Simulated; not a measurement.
## Single-point calculation, with input and output: Si

The run: single-point calculation of Si (P-1, 2 atoms in the cell). Method and program: DFT LDA, scalar-relativistic, plane waves, PAW, no spin polarisation.

The structure derives from a Materials Project entry. It belongs to a series of runs on one base structure; here: cell sheared at random, sigma 0.06, atoms nudged by 0.01 A. Figures and captions count atoms from 1; the log counts them from 0 in places.

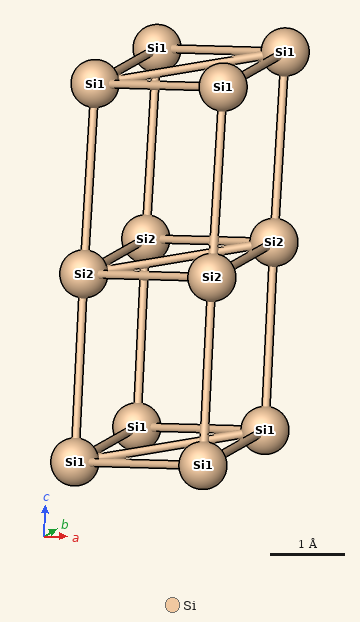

*The structure (ball-and-stick view of the cell of the calculation, seen slightly off an axis; atoms are numbered from 1 in the order of the input). An atom can appear more than once, as a periodic image.*

Near neighbours in the periodic cell (some may lie outside the picture): Si has 8 Si at 2.48 to 2.69 Å.

**The input**
```yaml
crystal:
  lattice:
    - [2.4729552797, 0.0944380799, 0.0667365018]
    - [-1.1546918636, 2.2351833546, 0.2052172656]
    - [0.1264255331, 0.5218969995, 5.1471334243]
  atoms:
    - { symbol: Si, position: [0.002862492, 0.002863694, 0.0012451595] }
    - { symbol: Si, position: [-0.002862492, -0.002863694, 0.4987548405] }
basis:
  ecutwfc: 420
kpoints:
  mp_grid: { grid: [12, 12, 8] }
hamiltonian:
  xc: lda
scf:
  occupations: { method: gaussian, width: 0.15 }
output:
  forces: true
  stress: true
  eigenvalues: true
```

Machine: 2 threads of Intel Xeon (Granite Rapids), 32 GiB of memory available, shared host.

Run as:
```bash
dft run input.yaml --threads 2 --pin off --max-ram 5120MiB --backend cpu --events-out ev --progress --plain --runs-dir out
```

**Log**
```
Engine: dft, x86_64-unknown-linux-gnu
Pseudopotentials: kind: paw
Pseudopotential: Si, paw, valence charge 4, recommended cutoff 420 eV (normal), Si.paw
Functional definition: SPW92
  exchange = slater_x
  correlation = pw_c
Crystal: 2 atoms, lattice volume = 28.691 Å³
Basis set: ecut = 420 eV, 559 PW (Γ)
Bands: 8, of which v1, the nominal top of the filled ones, is band 4 counted from 1 (3 counted from 0)
Symmetry: 2 space group operations
Space group: P-1 (ITA 2), of the structure as read, at distance tolerance 3.1e-5 Å
k-points: 580 of 1152
Non-local potential: Si, projectors of the file, l = 0: 2, l = 1: 2, l = 2: 2
PAW form: soft (Blöchl's): semilocal exchange-correlation on the pseudo side does not see the compensation charge
PAW frozen core: Si, regenerated for the run's functional, and the local potential with it (the file was generated under x = pbe(κ = 0.804, μ = 0.2195149727645171), c = pbe(β = 0.06672455060314922))
PAW one-centre angular grid: Si, 110 points (default); XC on 64 Gauss nodes
Initial density: superposition of atomic densities (neutral atoms: chi_scale 0, normalization atom), corrected by the library's trained network
Initial wavefunctions: pseudopotential atomic-orbital guess
Functional: x = slater, c = lda
SCF iter   1: F=—  HF=-1216.580127 eV  |F-HF|=—  |Δ(HF+E_count)|=         —  Δρ=4.40e-3  dr2=4.67e-3  ethr=1.77e-3  ⟨swp⟩=5.0  Hψ=36093  notcnv=0
preconditioner: auto → none  [metal: Δε(μ)=0.023 eV  Ē_g=10.421 eV  σ=0.150 eV  W_gap=0.08  n_scr=2 (ndim 8)  ℏωp=19.6 eV  f_vac=0.000  D(μ)=0.98/eV (n_scr^D=4)  sad-step TF]
SCF iter   2: F=—  HF=-1216.578828 eV  |F-HF|=—  |Δ(HF+E_count)|=   1.30e-3  Δρ=2.59e-3  dr2=1.72e-3  ethr=5.84e-5  ⟨swp⟩=1.0  Hψ=9283  notcnv=0
SCF iter   3: F=—  HF=-1216.578057 eV  |F-HF|=—  |Δ(HF+E_count)|=   7.71e-4  Δρ=1.23e-4  dr2=3.42e-6  ethr=2.15e-5  ⟨swp⟩=2.0  Hψ=6845  notcnv=0
SCF iter   4: F=—  HF=-1216.578058 eV  |F-HF|=—  |Δ(HF+E_count)|=   1.35e-6  Δρ=4.17e-5  dr2=1.94e-6  ethr=4.27e-8  ⟨swp⟩=2.3  Hψ=6810  notcnv=0
SCF iter   5: F=—  HF=-1216.578058 eV  |F-HF|=—  |Δ(HF+E_count)|=   2.20e-7  Δρ=2.83e-5  dr2=1.10e-6  ethr=2.42e-8  ⟨swp⟩=2.0  Hψ=5814  notcnv=0
SCF iter   6: F=—  HF=-1216.578058 eV  |F-HF|=—  |Δ(HF+E_count)|=   2.42e-7  Δρ=9.33e-6  dr2=1.08e-7  ethr=1.37e-8  ⟨swp⟩=1.5  Hψ=5217  notcnv=0
SCF iter   7: F=-1216.578058 eV  HF=-1216.578058 eV  |F-HF|=2.31e-9  |Δ(HF+E_count)|=   2.46e-8  Δρ=1.39e-6  dr2=2.67e-9  ethr=1.25e-9  ⟨swp⟩=4.8  Hψ=15367  notcnv=0
SCF 1 converged in 7 iterations: F = -1216.578058 eV  dr2 = 2.67e-9
  greatest PAW one-centre occupation: 0.668 electrons in one spin orbital (limit 2), on the Si atom at site 1 (counted from 0), in its partial waves of l = 0
SCF converged after 7 iterations
Free energy (F): -1216.578058 eV
Harris-Foulkes:  -1216.578058 eV  (|F-HF|=2.31e-9)
Internal energy: -1216.566975 eV  (E = F + TS)
E sigma→0 (E₀):  -1216.572516 eV
Entropy (-TS):   -0.011082 eV (-5.541 meV/atom)
Fermi energy:    10.319624 eV
--- Per-component energies (eV) ---
  E_band       = 37.660602
  E_kinetic    = 84.517048
  E_local      = -2.037834  (includes V_loc(G=0)·N_el)
  E_nonlocal   = 53.284393
  E_hartree    = 2.158238
  E_xc         = -112.060996
  E_vxc        = -97.388463  (∫ρ·V_xc dr)
  E_paw        = -971.491321  (= ΣΔE_a)
  E_vpaw       = -5.031045  (= ΣTr[D̂ρ^β])
  E_aug_tail   = 0.000013  (compensation charges beyond the density's cutoff)
  E_ewald      = -271.105176
  E_core_change = 0.168661  (= ΣΔE_core)
  E_smearing   = -0.011082  (= −TS)
  E_closure    = 0.000000  (closes the sum)
  Σ components = -1216.578058   (vs F -1216.578058, Δ=0.00e0)
--- Forces (eV/Å), atoms counted from 1 ---
  atom   1  Si    -0.00404421    -0.00311162    -0.04208192
  atom   2  Si     0.00404421     0.00311162     0.04208192
  max |Σ_I F_I| component: 0.00e0 eV/Å
--- Stress (GPa, compression-positive) ---
        8.603222      -1.146844      -1.221750
       -1.146844       4.593549      -6.733722
       -1.221750      -6.733723      -8.170294
  P = ⅓ Tr σ = 1.6755 GPa (16.755 kbar)
--- Band table (eV; the first three rows and the last of 580) ---
  k-point 0: bands = ["-3.9815", "0.3844", "2.9807", "16.7612", "17.6032", "21.4875", "22.0897", "22.2166"]
  k-point 1: bands = ["-3.8959", "-0.1228", "3.6474", "14.8526", "19.4519", "21.5758", "22.0186", "22.0813"]
  k-point 2: bands = ["-3.6399", "-1.0212", "5.0236", "12.6417", "20.8666", "21.7228", "21.9897", "22.5502"]
  k-point 579: bands = ["4.8643", "4.8868", "5.6951", "5.7450", "14.3552", "14.3838", "15.2855", "15.3164"]
```

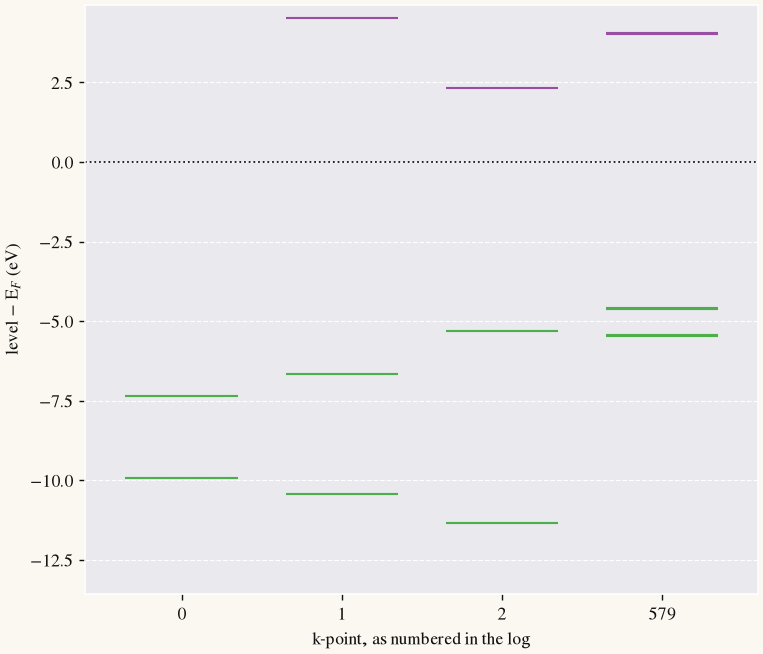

*Kohn–Sham levels near the Fermi level (dotted) at the few k-points that the log prints; levels within 0.02 eV of each other stand side by side.*

The system is metallic on the full mesh.

**Summary**

| quantity | value |
| --- | --- |
| outcome | converged |
| space group (tolerance 0.01 Å) | P-1 (2) |
| electrons treated | 8 |
| free energy | −1216.5781 eV |
| Fermi energy | 10.320 eV |
| gap on the k-point mesh | none (metallic) |
| pressure | 1.68 GPa |
| largest force (length of the vector) | 0.042 eV/Å |
| wall time | 2.2 s (CPU time 4.2 s) |
| peak memory | 0.47 GiB |
